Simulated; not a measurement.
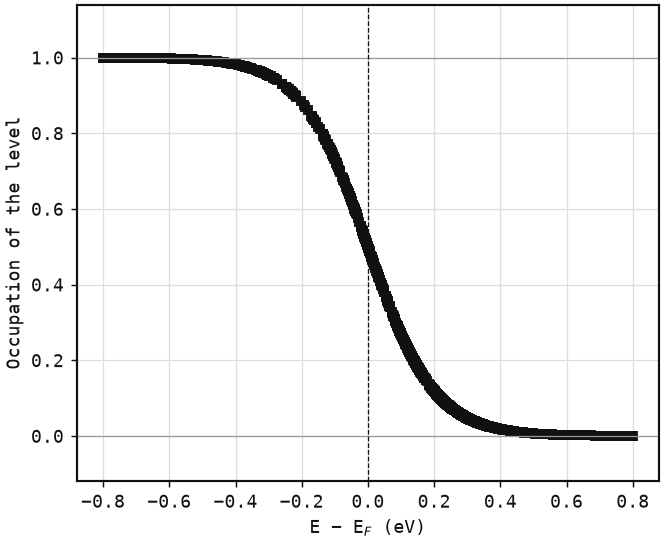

Occupations of the one-electron levels of the k mesh against their energy, from a run on Er, space group P6_3/mmc (No. 194), 2 atoms in the cell, with the program.

### Which smearing scheme was used (Fermi-Dirac, Gaussian, Methfessel-Paxton or cold), and about what width?

Fermi-Dirac smearing with a width of 0.1 eV. The occupations stay between 0 and 1 and have long exponential tails; the slope at the Fermi level is 1/(4 × width).

Cost: the run behind this (2 atoms in its input) took 53 min on one thread of Arm Neoverse V1. The host was shared, and the program was a development build.
